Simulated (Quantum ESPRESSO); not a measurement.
# Angle-resolved view of monolayer T-MgI2, strain +4 %, part 3 of 3

Aim: the bands that angle-resolved photoemission would see on monolayer T-MgI2, strain +4 %, and the vacuum level. Spin–orbit coupling is left out of the bands unless a step names it.

Quantum ESPRESSO 7.5; DFT, PBEsol, plane waves, ultrasoft GBRV pseudopotentials, scalar-relativistic.

So far, gap on the k-mesh (eV): step 2 (relaxing the atoms) 3.72.

### Step 5. Bands by layer

The bands are solved at chosen points on the fixed potential, and their plane-wave coefficients give each state's share by layer.

bands.in

```
&control
  calculation = 'bands'
  prefix = 'pes'
  outdir = './tmp'
  pseudo_dir = './pp'
  verbosity = 'high'
/
&system
  ibrav = 0
  nat = 3
  ntyp = 2
  ecutwfc = 40.0
  ecutrho = 200.0
  occupations = 'smearing'
  nbnd = 20
  smearing = 'fd'
  degauss = 0.00147
/
&electrons
  conv_thr = 1.8e-08
  mixing_beta = 0.3
  electron_maxstep = 120
  mixing_mode = 'local-TF'
  diago_full_acc = .true.
/
ATOMIC_SPECIES
I 126.9045 i_pbesol_v1.uspp.F.UPF
Mg 24.3050 mg_pbesol_v1.4.uspp.F.UPF
CELL_PARAMETERS angstrom
 4.305600080 0.000000000 0.000000000
 -2.152800040 3.728757310 0.000000000
 0.000000000 0.000000000 18.440002510
ATOMIC_POSITIONS crystal
I 0.333333330 0.666666670 0.586462120
Mg 0.000000000 0.000000000 0.500000000
I 0.666666670 0.333333330 0.413537880
K_POINTS crystal
48
 0.33333333 0.33333333 0.00000000 1
 0.31666667 0.31666667 0.00000000 1
 0.30000000 0.30000000 0.00000000 1
 0.28333333 0.28333333 0.00000000 1
 0.26666667 0.26666667 0.00000000 1
 0.25000000 0.25000000 0.00000000 1
 ! [... 40 more points ...]
 0.36666667 0.26666667 0.00000000 1
 0.35000000 0.30000000 0.00000000 1
```

Started as:

```sh
OMP_NUM_THREADS=1 mpirun -n 4 pw.x -nk 4 -in bands.in > bands.out
```

Log:

```text
[banner, memory and clock lines left out]
Program PWSCF v.7.5 starts

          URL

     Atomic positions and unit cell read from directory:
     ./tmp/pes.save/

     Message from routine setup:
     using ibrav=0 with symmetry is DISCOURAGED, use correct ibrav instead

     G-vector sticks info

     bravais-lattice index     =            0
     lattice parameter (alat)  =       8.1364  a.u.
     unit-cell volume          =    1997.8155 (a.u.)^3
     number of atoms/cell      =            3
     number of atomic types    =            2
     number of electrons       =        24.00
     number of Kohn-Sham states=           20
     kinetic-energy cutoff     =      40.0000  Ry
     charge density cutoff     =     200.0000  Ry
     Exchange-correlation= SLA  PW   PSX  PSC
                           (   1   4  10   8   0   0   0)

     celldm(1)=   8.136405  celldm(2)=   0.000000  celldm(3)=   0.000000
     celldm(4)=   0.000000  celldm(5)=   0.000000  celldm(6)=   0.000000

     crystal axes: (cart. coord. in units of alat)
               a(1) = (   1.000000   0.000000   0.000000 )
               a(2) = (  -0.500000   0.866025   0.000000 )
               a(3) = (   0.000000   0.000000   4.282795 )

     reciprocal axes: (cart. coord. in units 2 pi/alat)
               b(1) = (  1.000000  0.577351 -0.000000 )
               b(2) = (  0.000000  1.154701  0.000000 )
               b(3) = (  0.000000 -0.000000  0.233492 )

     PseudoPot. # 1 for I  read from file:
     ./pp/i_pbesol_v1.uspp.F.UPF
     Pseudo is Ultrasoft + core correction, Zval =  7.0
     Generated by new atomic code, or converted to UPF format
     Using radial grid of  893 points,  6 beta functions with:
                l(1) =   0
                l(2) =   0
                l(3) =   1
                l(4) =   1
                l(5) =   2
                l(6) =   2
     Q(r) pseudized with  8 coefficients,  rinner =    1.500   1.500   1.500
                                                       1.500   1.500

     PseudoPot. # 2 for Mg read from file:
     ./pp/mg_pbesol_v1.4.uspp.F.UPF
     Pseudo is Ultrasoft, Zval = 10.0
     Generated by new atomic code, or converted to UPF format
     Using radial grid of  821 points,  7 beta functions with:
                l(1) =   0
                l(2) =   0
                l(3) =   0
                l(4) =   1
                l(5) =   1
                l(6) =   2
                l(7) =   2
     Q(r) pseudized with  8 coefficients,  rinner =    1.200   1.200   1.200
                                                       1.200   1.200

     atomic species   valence    mass     pseudopotential
     I                 7.00   126.90450     I ( 1.00)
     Mg               10.00    24.30500     Mg( 1.00)

     12 Sym. Ops., with inversion, found

                                    s                        frac. trans.

      isym =  1     identity

 cryst.   s( 1) = (     1          0          0      )
                  (     0          1          0      )
                  (     0          0          1      )

 cart.    s( 1) = (  1.0000000  0.0000000  0.0000000 )
                  (  0.0000000  1.0000000  0.0000000 )
                  (  0.0000000  0.0000000  1.0000000 )

      isym =  2     180 deg rotation - cart. axis [1,0,0]

 cryst.   s( 2) = (     1          0          0      )
                  (    -1         -1          0      )
                  (     0          0         -1      )

 cart.    s( 2) = (  1.0000000  0.0000000  0.0000000 )
                  (  0.0000000 -1.0000000  0.0000000 )
                  (  0.0000000  0.0000000 -1.0000000 )

      isym =  3     120 deg rotation - cryst. axis [0,0,1]

 cryst.   s( 3) = (     0          1          0      )
                  (    -1         -1          0      )
                  (     0          0          1      )

 cart.    s( 3) = ( -0.5000000 -0.8660258  0.0000000 )
[...]
isym =  4     120 deg rotation - cryst. axis [0,0,-1]

 cryst.   s( 4) = (    -1         -1          0      )
[...]
cart.    s( 4) = ( -0.5000000  0.8660258  0.0000000 )
[...]
isym =  5     180 deg rotation - cryst. axis [0,1,0]

 cryst.   s( 5) = (    -1         -1          0      )
[...]
cart.    s( 5) = ( -0.5000000 -0.8660258  0.0000000 )
[...]
isym =  6     180 deg rotation - cryst. axis [1,1,0]

 cryst.   s( 6) = (     0          1          0      )
[...]
cart.    s( 6) = ( -0.5000000  0.8660258  0.0000000 )
[...]
isym =  7     inversion

 cryst.   s( 7) = (    -1          0          0      )
[...]
cart.    s( 7) = ( -1.0000000  0.0000000  0.0000000 )
[...]
isym =  8     inv. 180 deg rotation - cart. axis [1,0,0]

 cryst.   s( 8) = (    -1          0          0      )
[...]
cart.    s( 8) = ( -1.0000000  0.0000000  0.0000000 )
[...]
isym =  9     inv. 120 deg rotation - cryst. axis [0,0,1]

 cryst.   s( 9) = (     0         -1          0      )
[...]
cart.    s( 9) = (  0.5000000  0.8660258  0.0000000 )
[...]
isym = 10     inv. 120 deg rotation - cryst. axis [0,0,-1]

 cryst.   s(10) = (     1          1          0      )
[...]
3        I      tau(   3) = (  0.6666667  0.3333333  0.4135379  )

     number of k points=    48  Fermi-Dirac smearing, width (Ry)=  0.0015
                       cart. coord. in units 2pi/alat
        k(    1) = (   0.3333333   0.5773505   0.0000000), wk =   0.0416667
        k(    2) = (   0.3166667   0.5484830   0.0000000), wk =   0.0416667
        k(    3) = (   0.3000000   0.5196155   0.0000000), wk =   0.0416667
        k(    4) = (   0.2833333   0.4907480   0.0000000), wk =   0.0416667
        k(    5) = (   0.2666667   0.4618804   0.0000000), wk =   0.0416667
        k(    6) = (   0.2500000   0.4330129   0.0000000), wk =   0.0416667
        k(    7) = (   0.2333333   0.4041454   0.0000000), wk =   0.0416667
        k(    8) = (   0.2166667   0.3752779   0.0000000), wk =   0.0416667
        k(    9) = (   0.2000000   0.3464103   0.0000000), wk =   0.0416667
        k(   10) = (   0.1833333   0.3175428   0.0000000), wk =   0.0416667
[...]
cryst. coord.
[...]
k(   44) = (   0.4166667   0.1666667   0.0000000), wk =   0.0416667
        k(   45) = (   0.4000000   0.2000000   0.0000000), wk =   0.0416667
        k(   46) = (   0.3833333   0.2333333   0.0000000), wk =   0.0416667
        k(   47) = (   0.3666667   0.2666667   0.0000000), wk =   0.0416667
        k(   48) = (   0.3500000   0.3000000   0.0000000), wk =   0.0416667

     Dense  grid:    95497 G-vectors     FFT dimensions: (  40,  40, 160)

     Smooth grid:    68469 G-vectors     FFT dimensions: (  36,  36, 144)

     Dynamical RAM for                 wfc:       2.60 MB

     Dynamical RAM for     wfc (w. buffer):       2.60 MB

     Dynamical RAM for           str. fact:       2.91 MB

     Dynamical RAM for           local pot:       0.00 MB

     Dynamical RAM for          nlocal pot:       7.16 MB

     Dynamical RAM for                qrad:       3.03 MB

     Dynamical RAM for          rho,v,vnew:      10.23 MB

     Dynamical RAM for           G-vectors:       5.99 MB

     Dynamical RAM for          h,s,v(r/c):       0.07 MB

     Dynamical RAM for          <psi|beta>:       0.02 MB

     Dynamical RAM for                 psi:       5.21 MB

     Dynamical RAM for                hpsi:       5.21 MB

     Dynamical RAM for                spsi:       5.21 MB

     Dynamical RAM for      wfcinit/wfcrot:       5.22 MB

     Dynamical RAM for           addusdens:      76.50 MB

     Check: negative core charge=   -0.000002

     The potential is recalculated from file :
     ./tmp/pes.save/charge-density

     negative rho (up, down):  8.929E-05 0.000E+00
     Starting wfcs are   13 randomized atomic wfcs +    7 random wfcs

     Band Structure Calculation
     Davidson diagonalization with overlap

     Computing kpt #:     1  of    12 on this pool

     Computing kpt #:     2  of    12 on this pool

     Computing kpt #:     3  of    12 on this pool

     Computing kpt #:     4  of    12 on this pool

     Computing kpt #:     5  of    12 on this pool

     Computing kpt #:     6  of    12 on this pool

     Computing kpt #:     7  of    12 on this pool

     Computing kpt #:     8  of    12 on this pool

     Computing kpt #:     9  of    12 on this pool

     Computing kpt #:    10  of    12 on this pool

     Computing kpt #:    11  of    12 on this pool

     Computing kpt #:    12  of    12 on this pool

     ethr =  7.50E-11,  avg # of iterations = 57.4

     End of band structure calculation

          k = 0.3333 0.5774 0.0000 (  8520 PWs)   bands (ev):

   -78.0847 -45.0409 -45.0335 -45.0335 -14.2847 -14.2847  -6.3016  -5.5746
    -5.5746  -4.9320  -3.7937  -3.7937   1.3125   3.5214   3.5214   4.2833
     4.8239   4.8251   4.8251   5.2016

          k = 0.3167 0.5485 0.0000 (  8528 PWs)   bands (ev):

   -78.0847 -45.0409 -45.0336 -45.0335 -14.3041 -14.2688  -6.3076  -5.5885
    -5.5512  -4.9075  -3.8406  -3.7487   1.3080   3.4388   3.5964   4.2123
     4.6351   4.8479   4.9236   5.2257

          k = 0.3000 0.5196 0.0000 (  8542 PWs)   bands (ev):

   -78.0847 -45.0409 -45.0336 -45.0335 -14.3286 -14.2554  -6.3180  -5.6156
    -5.4944  -4.8423  -3.8924  -3.7027   1.2992   3.3379   3.6770   4.0941
     4.4495   4.7544   4.9142   5.2820

          k = 0.2833 0.4907 0.0000 (  8538 PWs)   bands (ev):

   -78.0847 -45.0409 -45.0336 -45.0334 -14.3584 -14.2450  -6.3220  -5.6407
    -5.4166  -4.7499  -3.9459  -3.6577   1.2912   3.2330   3.7454   3.9856
     4.2742   4.5976   4.8056   5.3290

          k = 0.2667 0.4619 0.0000 (  8546 PWs)   bands (ev):

   -78.0847 -45.0409 -45.0336 -45.0334 -14.3933 -14.2382  -6.3127  -5.6529
    -5.3279  -4.6405  -3.9971  -3.6154   1.2862   3.1335   3.7767   3.9017
     4.1119   4.4170   4.6750   5.3063

          k = 0.2500 0.4330 0.0000 (  8544 PWs)   bands (ev):

[...]
3.9610   4.2376   4.5617   5.1879

          k = 0.2333 0.4041 0.0000 (  8526 PWs)   bands (ev):

[...]
3.8550   4.0804   4.4479   5.0180

          k = 0.2167 0.3753 0.0000 (  8526 PWs)   bands (ev):

[...]
3.8927   3.9633   4.3028   4.8367

          k = 0.2000 0.3464 0.0000 (  8530 PWs)   bands (ev):

[...]
3.8904   3.9643   4.1346   4.6616

          k = 0.1833 0.3175 0.0000 (  8528 PWs)   bands (ev):

[...]
3.8532   3.9415   4.0864   4.5000

[...]
k = 0.4167 0.4330 0.0000 (  8540 PWs)   bands (ev):

[...]
3.9060   5.2279   5.3185   5.7209

          k = 0.4000 0.4619 0.0000 (  8526 PWs)   bands (ev):

[...]
4.0201   5.1847   5.3368   5.5748

          k = 0.3833 0.4907 0.0000 (  8534 PWs)   bands (ev):

[...]
-5.3796  -4.7391  -3.8957  -3.7005   1.2047   3.4470   3.4661   3.5742
     4.1992   5.0802   5.3001   5.4155

          k = 0.3667 0.5196 0.0000 (  8524 PWs)   bands (ev):

   -78.0847 -45.0409 -45.0336 -45.0335 -14.3209 -14.2599  -6.3371  -5.6206
    -5.4864  -4.8367  -3.8706  -3.7225   1.2727   3.4373   3.5569   3.8762
     4.4358   4.9378   5.1779   5.2990

          k = 0.3500 0.5485 0.0000 (  8532 PWs)   bands (ev):

   -78.0847 -45.0409 -45.0336 -45.0335 -14.3024 -14.2702  -6.3103  -5.5856
    -5.5537  -4.9065  -3.8353  -3.7538   1.3046   3.4649   3.5676   4.1603
     4.6693   4.8155   5.0094   5.2270

     XML data file, pseudopotentials, collected wavefunctions

                                        0.00s GPU  (     716 calls)
```

Run time: 50 s. Hardware: 4 MPI ranks of Intel Xeon at 2.70GHz, shared host; 3.3 min of CPU time.

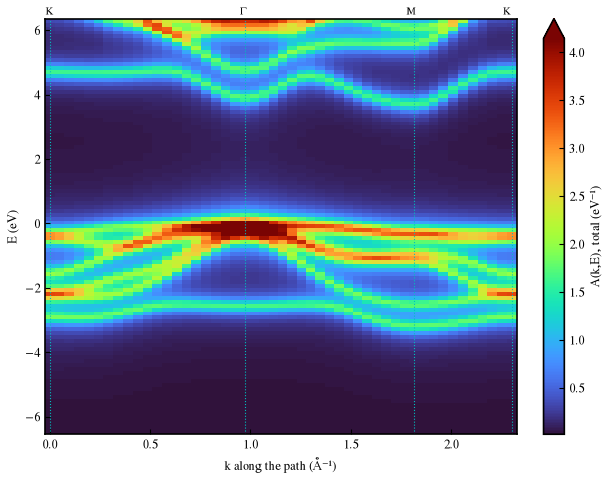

A(k,E), total over k along the path and E. Zero: valence-band maximum.

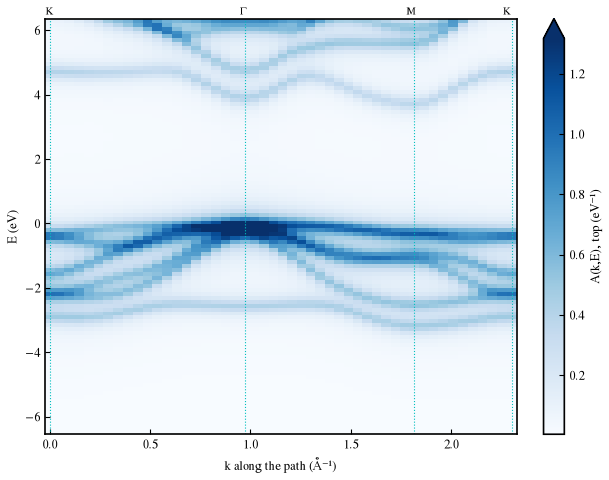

A(k,E), top over k along the path and E. Zero: valence-band maximum.

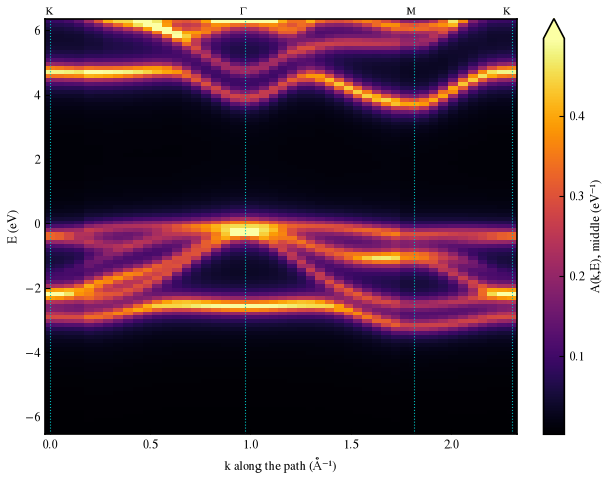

A(k,E), middle over k along the path and E. Zero: valence-band maximum.

Peaks of A(k,E) at the labelled points: for each region the eleven nearest the zero at most, each over 6 % of that point's highest, and the highest may be left out; weight and spread sum the levels within three half widths or 0.3 eV, so near peaks share levels. Peaks of the spectral function, the first 40 of 48 rows:

```
point  weight on  E (eV)  A (1/eV)  weight near the peak  rms spread of levels (eV)
    K      total   -2.91     1.872                     1                          0
    K      total   -2.19     3.476                     2                          0
    K      total   -1.55     2.008                     1                          0
    K      total   -0.41     3.283                     2                          0
    K      total    4.71     1.625                     1                          0
    K        top   -2.91     0.489                 0.255                          0
    K        top   -2.19     0.991                 0.565                          0
    K        top   -1.55     0.693                  0.36                          0
    K        top   -0.41     1.037                 0.631                          0
    K        top    4.71     0.406                 0.249                          0
    K     middle   -2.91     0.287                 0.156                          0
    K     middle   -2.19     0.527                 0.315                          0
    K     middle   -0.41     0.355                 0.217                          0
    K     middle    4.71     0.481                 0.298                          0
    Γ      total   -2.57     1.652                     1                          0
    Γ      total   -0.27     5.608                     5                      0.147
    Γ      total    3.91     1.745                     1                          0
    Γ      total    4.75     1.804                     1                          0
    Γ        top   -2.57     0.424                 0.255                          0
    Γ        top   -0.25     1.716                 1.562                      0.149
    Γ        top    3.91     0.419                 0.239                          0
    Γ        top    4.75     0.469                 0.265                          0
    Γ        top    6.33      0.84                 0.791                      0.184
    Γ     middle   -2.57     0.491                 0.305                          0
    Γ     middle   -0.27     0.557                 0.448                      0.133
    Γ     middle    3.91     0.277                 0.162                          0
    Γ     middle    4.75     0.225                 0.122                          0
    M      total   -3.19     1.761                     1                          0
    M      total   -2.51     1.806                     1                          0
    M      total   -1.05     2.979                     2                      0.084
    M      total   -0.33     3.345                     2                      0.035
    M      total    3.73     1.639                     1                          0
    M      total    5.59     1.856                     2                      0.258
    M      total    6.09      1.88                     2                      0.258
    M        top   -3.19     0.473                 0.265                          0
    M        top   -2.51     0.543                 0.303                          0
    M        top   -1.05     0.904                 0.604                      0.084
    M        top   -0.33     1.086                 0.653                      0.034
    M        top    3.73     0.369                 0.222                          0
    M        top    5.59     0.551                  0.59                      0.258
```

States with weight above 0.08 nearest the zero at K of the zone, within the window kept, -3.2 to 6.4 eV (levels that the program groups as degenerate share a row):

```
E (eV)  weight, total  weight, top  weight, middle
 -2.91           1.00         0.26            0.16
 -2.18           2.00         0.56            0.32
 -1.54           1.00         0.36            0.02
 -0.40           2.00         0.63            0.22
  4.71           1.00         0.25            0.30
```

States with weight above 0.08 nearest the zero at Γ of the zone, within the window kept, -3.2 to 6.4 eV (levels that the program groups as degenerate share a row):

```
E (eV)  weight, total  weight, top  weight, middle
 -2.56           1.00         0.26            0.30
 -0.33           2.00         0.62            0.18
 -0.22           1.00         0.28            0.14
  0.00           2.00         0.66            0.12
  3.91           1.00         0.24            0.16
  4.76           1.00         0.27            0.12
  6.05           1.00         0.15            0.02
  6.29           1.00         0.31            0.03
```

States with weight above 0.08 nearest the zero at M of the zone, within the window kept, -3.2 to 6.4 eV (levels that the program groups as degenerate share a row):

```
E (eV)  weight, total  weight, top  weight, middle
 -3.20           1.00         0.27            0.16
 -2.51           1.00         0.30            0.13
 -1.15           1.00         0.30            0.11
 -0.98           1.00         0.31            0.14
 -0.36           1.00         0.29            0.14
 -0.30           1.00         0.36            0.03
  3.72           1.00         0.22            0.25
  5.58           1.00         0.30            0.10
  6.10           1.00         0.29            0.20
```

### Step 6. Summary of results

```yaml
ionisation_potential: 6.71 eV
electron_affinity_kohn_sham: 2.99 eV
```

What this shows: The valence top of monolayer T-MgI2, strain +4 % lies 6.71 eV below the vacuum and the lowest empty level 2.99 eV. The gap on the path is indirect, from a point between Γ and M to M. The strain counts from the parent's lattice, not from this functional's own. Spin–orbit coupling is left out, which matters for the heavy atoms here. The affinity uses the Kohn–Sham gap, which is too small, so the true affinity is lower and the true ionisation potential usually higher.

[Logs are printed without paths, hosts, clocks, repeated set-up lines and the standing remarks that a program may print on its own settings, such as how far it seeks lower states.]

[Hosts, paths, dates, database ids (printed as entryN), source tags and the programs' standing remarks are cut or masked in the printed files.]

[Maps of the electrostatic potential energy from the unnamed code leave out the sawtooth potential of an applied field or a dipole correction, so their vacuum need not be flat; work functions include it.]
